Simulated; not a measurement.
## MnS: which magnetic order is lowest

Aim: find out whether MnS carries moments, and which collinear order costs least.

Program: an electronic-structure code. Level of theory: PBEsol with U = 4 eV on Mn d; plane-wave spin-polarised DFT, collinear, default PAW files, self-consistent single point. Results are calculated unless marked as measured.

The database entry behind the starting cell differs from later determinations by our own check (an axis about 0.2 % short against later determinations), so it need not match the best structure at ambient conditions.

**1. The structure**

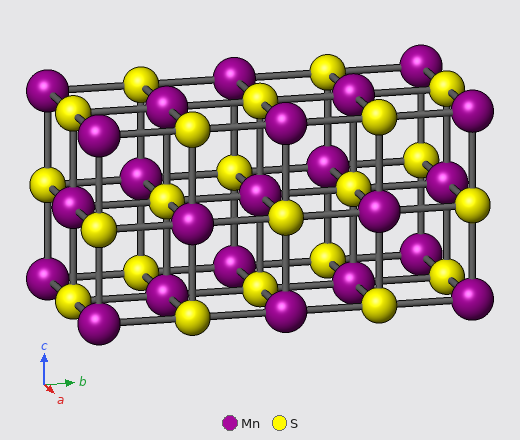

The starting structure, seen slightly off an axis (manganese purple, sulfur yellow). 1×2×1 cells are drawn. This picture shows the conventional cell, with its axes. Some periodic images of atoms are drawn too.

**2. Run 1 (ferro +)**

The first start has every moment pointing the same way.

input.yaml

```yaml
crystal:
  lattice:
    - [0.0, 2.6045, 2.6045]
    - [2.6045, 0.0, 2.6045]
    - [2.6045, 2.6045, 0.0]
  atoms:
    - { symbol: Mn, position: [0.0, 0.0, 0.0], spin: 4.5 }
    - { symbol: S, position: [0.5, 0.5, 0.5] }
magnetization:
  spin_polarized: true
kpoints:
  mp_grid: { grid: [10, 10, 10] }
hamiltonian:
  xc: pbesol
  hubbard: { sites: [{ species: Mn, l: d, u_eff: 4.0 }] }
scf:
  occupations: { method: fermi_dirac, width: 0.1 }
checkpoint:
  write: ground.run
  compress: false
  write_wavefunctions: false
  write_every: 100000
```

Started as:

```sh
$ dft run input.yaml --threads 4 --pin off --max-ram 8192MiB --backend cpu --events-out ev --progress --plain --runs-dir out
```

Numbers of over 12 decimals in the logs are rounded to 6 here.

Output:

```text
Mn: projections on atomic orbitals take those of the free atom [Ne] 3s2 3p6 3d5 4s2, of charge +0.00 (hamiltonian.pseudopotentials.projection_atoms); the dataset's partial waves leave at most 9.0e-7 of an orbital's norm unspanned inside its sphere
S: projections on atomic orbitals take those of the free atom [Ne] 3s2 3p4, of charge +0.00 (hamiltonian.pseudopotentials.projection_atoms); the dataset's partial waves leave at most 1.6e-7 of an orbital's norm unspanned inside its sphere
Engine: dft, aarch64-unknown-linux-gnu
Pseudopotentials: kind: paw
Pseudopotential: Mn, paw, valence charge 15, recommended cutoff 420 eV (normal), Mn.paw
Pseudopotential: S, paw, valence charge 6, recommended cutoff 420 eV (normal), S.paw
Functional definition: PBEsol
  exchange = pbesol_x
  correlation = pbesol_c
Crystal: 2 atoms, lattice volume = 35.335 Å³
Basis set: ecut = 420 eV, 701 PW (Γ)
Bands: 17, of which v1, the nominal top of the filled ones, is band 11 counted from 1 (10 counted from 0)
Symmetry: 48 space group operations
Space group: Fm-3m (ITA 225), of the structure as read, at distance tolerance 3.3e-5 Å
Magnetic group: BNS 225.116 (UNI 1618), of the structure as read, at distance tolerance 3.3e-5 Å
k-points: 47 of 1000
Non-local potential: Mn, projectors of the file, l = 0: 3, l = 1: 2, l = 2: 3, l = 3: 1
Non-local potential: S, projectors of the file, l = 0: 2, l = 1: 2, l = 2: 2
PAW form: soft (Blöchl's): semilocal exchange-correlation on the pseudo side does not see the compensation charge
PAW frozen core: Mn, regenerated for the run's functional, and the local potential with it (the file was generated under x = pbe(κ = 0.804, μ = 0.219515), c = pbe(β = 0.066725))
PAW frozen core: S, regenerated for the run's functional, and the local potential with it (the file was generated under x = pbe(κ = 0.804, μ = 0.219515), c = pbe(β = 0.066725))
PAW one-centre angular grid: Mn, 590 points (default); XC on 64 Gauss nodes
PAW one-centre angular grid: S, 110 points (default); XC on 64 Gauss nodes
Initial density: superposition of atomic densities (chi_scale 0.1, normalization cell, long waves kept (reshape's long-wave potential 0.00 eV rms))
Starting moments: Σ|m| = 4.5 μB on 1 of 2 sites
Initial wavefunctions: pseudopotential atomic-orbital guess
Functional: x = pbesol(κ = 0.804, μ = 0.123457), c = pbesol(β = 0.046)
SCF iter   1: F=—  HF=-4753.596833 eV  |F-HF|=—  |Δ(HF+E_count)|=         —  Δρ=5.91e-2 (↑5.91e-2 ↓2.71e-2)  dr2=1.66e0  dr2_m=2.04e-1  M=4.963 μB ∫|m|=4.963 μB  β_m=1.00  ethr=3.10e-3  ⟨swp⟩=4.3  Hψ=7423  notcnv=0
preconditioner: auto → Kerker (q_TF=auto, 2.502 Å⁻¹)  [metal: Δε(μ)=0.162 eV  Ē_g=10.621 eV  σ=0.100 eV  W_gap=0.38  n_scr=14 (ndim 8)  ℏωp=22.5 eV  f_vac=0.000  D(μ)=0.27/eV (n_scr^D=0)]
spin=Collinear: Kerker preconditioning applied to the charge; magnetization (m = ρ↑ − ρ↓) channel mixes plain (no charge-response kernel on spin).
SCF iter   2: F=—  HF=-4753.504124 eV  |F-HF|=—  |Δ(HF+E_count)|=   9.27e-2  Δρ=2.31e-2 (↑2.31e-2 ↓1.26e-2)  dr2=3.62e-1  dr2_m=1.64e-2  M=4.997 μB ∫|m|=4.997 μB  β_m=1.00  ethr=3.10e-3  ⟨swp⟩=2.0  Hψ=3269  notcnv=0  defer=9
preconditioner: auto → none  [insulator: Δε(μ)=0.479 eV  Ē_g=10.766 eV  σ=0.100 eV  W_gap=0.78  n_scr=14 (ndim 8)  ℏωp=22.5 eV  f_vac=0.000  D(μ)=0.03/eV (n_scr^D=0)  ε∞_Penn≈5.4]
SCF iter   3: F=—  HF=-4753.532135 eV  |F-HF|=—  |Δ(HF+E_count)|=   2.80e-2  Δρ=6.85e-3 (↑6.85e-3 ↓5.20e-3)  dr2=3.33e-2  dr2_m=1.95e-3  M=4.999 μB ∫|m|=4.999 μB  β_m=1.00  ethr=1.72e-3  ⟨swp⟩=2.2  Hψ=2566  notcnv=0  defer=9
SCF iter   4: F=—  HF=-4753.590577 eV  |F-HF|=—  |Δ(HF+E_count)|=   5.84e-2  Δρ=3.68e-3 (↑3.68e-3 ↓2.02e-3)  dr2=3.66e-3  dr2_m=5.42e-4  M=4.999 μB ∫|m|=4.999 μB  β_m=1.00  ethr=1.59e-4  ⟨swp⟩=2.2  Hψ=3002  notcnv=0  defer=9
SCF iter   5: F=—  HF=-4753.622569 eV  |F-HF|=—  |Δ(HF+E_count)|=   3.20e-2  Δρ=7.49e-4 (↑4.37e-4 ↓7.49e-4)  dr2=1.23e-4  dr2_m=8.61e-5  M=4.999 μB ∫|m|=4.999 μB  β_m=0.30  ethr=1.74e-5  ⟨swp⟩=2.0  Hψ=3101  notcnv=0  defer=9
Mixer restart at iter 5: flushing history
spin-set hold released at iteration 5 (site moments contracting): the magnetisation degrees of freedom join the quasi-Newton model from the next iteration; the mixer history was flushed
SCF iter   6: F=—  HF=-4753.635126 eV  |F-HF|=—  |Δ(HF+E_count)|=   1.26e-2  Δρ=5.49e-4 (↑3.12e-4 ↓5.49e-4)  dr2=6.79e-5  dr2_m=4.35e-5  M=4.999 μB ∫|m|=4.999 μB  β_m=0.65  ethr=5.85e-7  ⟨swp⟩=2.3  Hψ=1854  notcnv=0  defer=9
SCF iter   7: F=—  HF=-4753.647334 eV  |F-HF|=—  |Δ(HF+E_count)|=   1.22e-2  Δρ=8.47e-5 (↑8.47e-5 ↓5.75e-5)  dr2=1.66e-6  dr2_m=1.31e-6  M=5.000 μB ∫|m|=5.000 μB  β_m=0.65  ethr=3.23e-7  ⟨swp⟩=2.0  Hψ=2601  notcnv=0  defer=8
SCF iter   8: F=—  HF=-4753.647335 eV  |F-HF|=—  |Δ(HF+E_count)|=   9.16e-7  Δρ=6.68e-5 (↑6.68e-5 ↓4.44e-5)  dr2=2.21e-6  dr2_m=3.64e-7  M=5.000 μB ∫|m|=5.000 μB  β_m=0.55  ethr=7.89e-9  ⟨swp⟩=2.0  Hψ=2571  notcnv=0  defer=8
SCF iter   9: F=—  HF=-4753.647334 eV  |F-HF|=—  |Δ(HF+E_count)|=   4.62e-7  Δρ=2.32e-5 (↑2.32e-5 ↓1.68e-5)  dr2=1.21e-7  dr2_m=8.70e-8  M=5.000 μB ∫|m|=5.000 μB  β_m=0.72  ethr=7.89e-9  ⟨swp⟩=2.0  Hψ=2290  notcnv=0  defer=8
SCF iter  10: F=-4753.647334 eV  HF=-4753.647334 eV  |F-HF|=3.16e-8  |Δ(HF+E_count)|=   6.83e-8  Δρ=9.91e-6 (↑4.62e-6 ↓9.91e-6)  dr2=5.37e-8  dr2_m=1.09e-8  M=5.000 μB ∫|m|=5.000 μB  ethr=4.76e-10  ⟨swp⟩=2.2  Hψ=2980  notcnv=0
SCF 1 converged in 10 iterations: F = -4753.647334 eV  dr2 = 5.37e-8
  greatest PAW one-centre occupation: 1.003 electrons in one spin orbital (limit 2), on the Mn atom at site 0 (counted from 0), in its partial waves of l = 1
SCF converged after 10 iterations
Magnetization: 4.9996 μB (12.9998 up, 8.0002 down)
Absolute magnetization: 4.9996 μB (∫|ρ↑−ρ↓|, with the PAW one-centre terms)
Spin contamination: 0.0112 ħ² per cell (⟨S²⟩ above its minimum at these occupations)
Per-site moments (μB) at R_I (Å): [(4.491323, 1.074356), (0.113434, 1.074356)]
Free energy (F): -4753.647334 eV
Harris-Foulkes:  -4753.647334 eV  (|F-HF|=3.16e-8)
Internal energy: -4753.646897 eV  (E = F + TS)
E sigma→0 (E₀):  -4753.647116 eV
Entropy (-TS):   -0.000437 eV (-0.218 meV/atom)
Fermi energy:    10.570878 eV
--- Per-component energies (eV) ---
  E_band       = -310.707468
  E_kinetic    = 404.825460
  E_local      = -2451.376756  (includes V_loc(G=0)·N_el)
  E_nonlocal   = 283.202272
  E_hartree    = 1001.578126
  E_xc         = -206.124890
  E_vxc        = -228.635802  (∫ρ·V_xc dr)
  E_hubbard    = 0.562271  (on-site DFT+U / exact-exchange correction)
  E_vhub       = -9.386754  (the Hubbard potential's part of the band-sum identity)
  E_paw        = -1861.430795  (= ΣΔE_a)
  E_vpaw       = -312.499372  (= ΣTr[D̂ρ^β])
  E_aug_tail   = -0.000008  (compensation charges beyond the density's cutoff)
  E_ewald      = -1925.114175
  E_core_change = 0.231600  (= ΣΔE_core)
  E_smearing   = -0.000437  (= −TS)
  E_closure    = -0.000000  (closes the sum)
  Σ components = -4753.647334   (vs F -4753.647334, Δ=0.00e0)
Occupation matrices written to <dir>
```

It took 2.6 s on 4 threads of Arm Neoverse N1, shared host; peak memory 0.33 GiB; 8.1 s of CPU time.

The column dr2 measures how far the density is from self-consistency, as an energy; F and HF (Harris–Foulkes) agree once it is small.

Site moment by atom:

| atom | site moment (μB) |
| --- | --- |
| Mn1 | 4.49 |
| S2 | 0.11 |

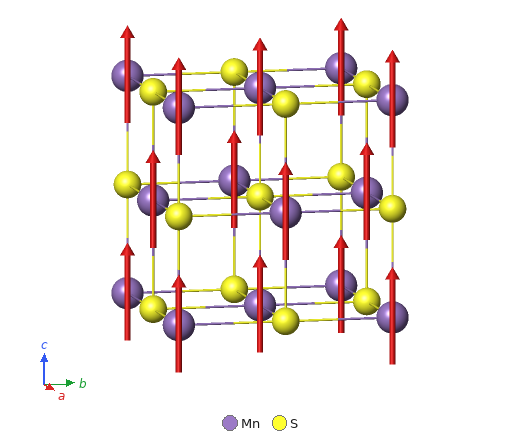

Site moment as arrows, the longest 4.49 μB. Up and down stand for the sign. Arrows give size and sign along the axis of quantisation, drawn up and down the page. Some periodic images of atoms are drawn too.

The run ends ferromagnetic, with moments up to 4.49 μB.

**3. Run 2 (antiferro q=(0,1/2,1/2) +−)**

Wavevectors q are in fractions of the reciprocal vectors of the first cell as typed.

Now an order with opposed moments, at the same cutoff and smearing.

The shells start from the occupation matrices of the lowest run so far, in the hope that the orders share one orbital state.

The cell is doubled to 4 atoms to hold this order.

input.yaml

```yaml
crystal:
  lattice:
    - [0.0, 2.6045, 2.6045]
    - [5.209, 0.0, 5.209]
    - [5.209, 2.6045, 2.6045]
  atoms:
    - { symbol: Mn, position: [0.0, 0.0, 0.0], spin: 4.5 }
    - { symbol: Mn, position: [0.0, 0.5, 0.0], spin: -4.5 }
    - { symbol: S, position: [0.5, 0.0, 0.5] }
    - { symbol: S, position: [0.5, 0.5, 0.5] }
magnetization:
  spin_polarized: true
kpoints:
  mp_grid: { grid: [10, 5, 10] }
hamiltonian:
  xc: pbesol
  hubbard:
    occupation_matrices:
      a0_more:
        matrix:
          - [0.9913, 0.0, 0.0, 0.0, 0.0]
          - [0.0, 0.9977, 0.0, 0.0, 0.0]
          - [0.0, 0.0, 0.9977, 0.0, 0.0]
          - [0.0, 0.0, 0.0, 0.9913, 0.0]
          - [0.0, 0.0, 0.0, 0.0, 0.9977]
      a0_less:
        matrix:
          - [0.103, 0.0, 0.0, 0.0, 0.0]
          - [0.0, 0.0247, 0.0, 0.0, 0.0]
          - [0.0, 0.0, 0.0247, 0.0, 0.0]
          - [0.0, 0.0, 0.0, 0.103, 0.0]
          - [0.0, 0.0, 0.0, 0.0, 0.0247]
    sites:
      - { site: 0, l: d, u_eff: 4.0, starting_ns: [{ spin: up, occupation_matrix: a0_more }, { spin: down, occupation_matrix: a0_less }] }
      - { site: 1, l: d, u_eff: 4.0, starting_ns: [{ spin: up, occupation_matrix: a0_less }, { spin: down, occupation_matrix: a0_more }] }
scf:
  occupations: { method: fermi_dirac, width: 0.1 }
  lower_state_search: "off"
checkpoint:
  write: ground.run
  compress: false
  write_wavefunctions: false
  write_every: 100000
```

Output:

```text
[...]
Crystal: 4 atoms, lattice volume = 70.670 Å³
Basis set: ecut = 420 eV, 1393 PW (Γ)
Bands: 31, of which v1, the nominal top of the filled ones, is band 21 counted from 1 (20 counted from 0)
Symmetry: 16 space group operations
[...]
k-points: 63 of 500
[...]
Starting moments: Σ|m| = 9 μB on 2 of 4 sites
Starting magnetic order: antiferromagnet; a translation exchanges its spin sublattices: spin-degenerate at every k-point
[...]
SCF iter   1: F=—  HF=-9507.365761 eV  |F-HF|=—  |Δ(HF+E_count)|=         —  Δρ=4.61e-2 (↑4.61e-2 ↓4.61e-2)  dr2=3.59e0  dr2_m=3.55e-1  M=0.000 μB ∫|m|=9.448 μB  β_m=1.00  ethr=3.10e-3  ⟨swp⟩=4.2  Hψ=7265  notcnv=0
[...]
spin=Collinear: Resta preconditioning applied to the charge; magnetization (m = ρ↑ − ρ↓) channel mixes plain (no charge-response kernel on spin).
SCF iter   2: F=—  HF=-9507.040594 eV  |F-HF|=—  |Δ(HF+E_count)|=   3.25e-1  Δρ=1.69e-2 (↑1.69e-2 ↓1.69e-2)  dr2=5.41e-1  dr2_m=3.93e-2  M=0.000 μB ∫|m|=9.610 μB  β_m=1.00  ethr=3.10e-3  ⟨swp⟩=2.4  Hψ=3807  notcnv=0  defer=53
[...]
SCF iter  11: F=-9507.329326 eV  HF=-9507.329326 eV  |F-HF|=4.10e-9  |Δ(HF+E_count)|=   7.06e-8  Δρ=2.80e-6 (↑2.80e-6 ↓2.80e-6)  dr2=1.52e-8  dr2_m=3.76e-10  M=0.000 μB ∫|m|=9.699 μB  ethr=2.38e-10  ⟨swp⟩=2.4  Hψ=3527  notcnv=0
SCF 1 converged in 11 iterations: F = -9507.329326 eV  dr2 = 1.52e-8
[...]
SCF converged after 11 iterations
Magnetization: 0.0000 μB (21.0000 up, 21.0000 down)
Absolute magnetization: 9.6989 μB (∫|ρ↑−ρ↓|, with the PAW one-centre terms)
[...]
Per-site moments (μB) at R_I (Å): [(4.468012, 1.074356), (-4.468012, 1.074356), (-0.036428, 1.074356), (0.036428, 1.074356)]
Free energy (F): -9507.329326 eV
[...]
Internal energy: -9507.328946 eV  (E = F + TS)
E sigma→0 (E₀):  -9507.329136 eV
Entropy (-TS):   -0.000380 eV (-0.095 meV/atom)
Fermi energy:    10.579676 eV
[...]
--- Specified on-site occupations, and those of the state reported ---
  electrons in the specified blocks: 10.5116 specified, 10.5226 found
  site 1 (l=d) ↑: largest change of an orbital's occupation 0.0034; electrons 0.2801 specified, 0.2892 found; spectral distance 0.0048
  site 0 (l=d) ↓: largest change of an orbital's occupation 0.0034; electrons 0.2801 specified, 0.2892 found; spectral distance 0.0048
[...]
Occupation matrices written to <dir>
```

The job ended after 5.7 s (4 threads; peak memory 0.54 GiB).

Site moment by atom:

| atom | site moment (μB) |
| --- | --- |
| Mn1 | 4.47 |
| Mn2 | -4.47 |
| S3 | -0.04 |
| S4 | 0.04 |

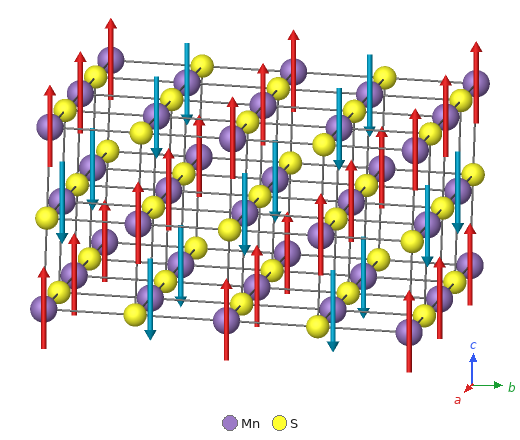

Site moment as arrows, the longest 4.47 μB. Up and down stand for the sign. Arrows give size and sign along the axis of quantisation, drawn up and down the page. The two directions have two colours. 2×2×1 conventional cells are drawn. Some periodic images of atoms are drawn too.

The run ends antiferromagnetic, with moments up to 4.47 μB, 8.66 meV an atom below the first run in free energy.

**4. Start 3: antiferro q=(0,0,1/2) +−**

The density is converged from the given moments; the state reached depends on that start.

To compare like with like, the orbital state of the lowest run so far is carried over.

This order needs a doubled cell of 4 atoms.

This run holds the same structure in another cell (b 7.367 → 3.683 Å, c 6.380 → 7.367 Å, α 30.0 → 60.0°, β 54.7 → 60.0°).

input.yaml

```yaml
crystal:
  lattice:
    - [0.0, 2.6045, 2.6045]
    - [2.6045, 0.0, 2.6045]
    - [5.209, 5.209, 0.0]
  atoms:
    - { symbol: Mn, position: [0.0, 0.0, 0.0], spin: 4.5 }
    - { symbol: Mn, position: [0.0, 0.0, 0.5], spin: -4.5 }
    - { symbol: S, position: [0.5, 0.5, 0.25] }
    - { symbol: S, position: [0.5, 0.5, 0.75] }
magnetization:
  spin_polarized: true
kpoints:
  mp_grid: { grid: [10, 10, 5] }
hamiltonian:
  xc: pbesol
  hubbard:
    occupation_matrices:
      a0_more:
        matrix:
          - [0.9907, 0.0, 0.0, 0.0001, 0.0]
          - [0.0, 0.9966, 0.0, 0.0, 0.0]
          - [0.0, 0.0, 0.9976, 0.0, 0.0]
          - [0.0001, 0.0, 0.0, 0.9907, 0.0]
          - [0.0, 0.0, 0.0, 0.0, 0.9966]
      a0_less:
        matrix:
          - [0.1056, 0.0, 0.0, 0.0013, 0.0]
          - [0.0, 0.0271, 0.0, 0.0, 0.0]
          - [0.0, 0.0, 0.0253, 0.0, 0.0]
          - [0.0013, 0.0, 0.0, 0.1041, 0.0]
          - [0.0, 0.0, 0.0, 0.0, 0.0271]
    sites:
      - { site: 0, l: d, u_eff: 4.0, starting_ns: [{ spin: up, occupation_matrix: a0_more }, { spin: down, occupation_matrix: a0_less }] }
      - { site: 1, l: d, u_eff: 4.0, starting_ns: [{ spin: up, occupation_matrix: a0_less }, { spin: down, occupation_matrix: a0_more }] }
scf:
  occupations: { method: fermi_dirac, width: 0.1 }
  lower_state_search: "off"
checkpoint:
  write: ground.run
  compress: false
  write_wavefunctions: false
  write_every: 100000
```

Output:

```text
[...]
Free energy (F): -9507.400890 eV
[...]
Internal energy: -9507.400889 eV  (E = F + TS)
E sigma→0 (E₀):  -9507.400890 eV
Entropy (-TS):   -0.000002 eV (-0.000 meV/atom)
Fermi energy:    10.521612 eV
[...]
--- Specified on-site occupations, and those of the state reported ---
  electrons in the specified blocks: 10.5228 specified, 10.5803 found
[...]
Occupation matrices written to <dir>
[key lines of the parts left out:]
SCF converged after 11 iterations
Magnetization: 0.0000 μB (21.0000 up, 21.0000 down)
```

The job ended after 19 s (4 threads; peak memory 1 GiB).

Site moment by atom:

| atom | site moment (μB) |
| --- | --- |
| Mn1 | 4.41 |
| Mn2 | -4.41 |
| S3 | 0.00 |
| S4 | 0.00 |

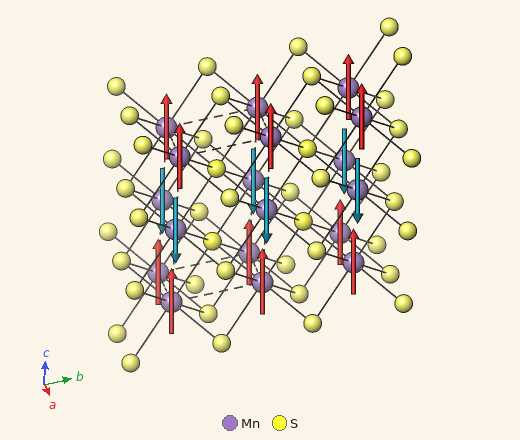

Site moment as arrows, the longest 4.41 μB. Up and down stand for the sign. Arrows give size and sign along the axis of quantisation, drawn up and down the page. The two directions have two colours. 1×2×1 cells are drawn. Some periodic images of atoms are drawn too.

The run ends antiferromagnetic, with moments up to 4.41 μB, 26.6 meV an atom below the first run in free energy.

(Part 1 of 2 ends here.)

[Logs and program files are shortened in this print: banners, set-up blocks, solver, clock and traceback lines can be left out without a mark of their own.]

[Logs are printed without paths, hosts, clocks, repeated set-up lines and the standing remarks that a program may print on its own settings, such as how far it seeks lower states.]

[Hosts, paths, dates, database ids (printed as entryN), source tags and the programs' standing remarks are cut or masked in the printed files.]

[Where a cell is said to come from a database of computed structures, the database is the Materials Project.]
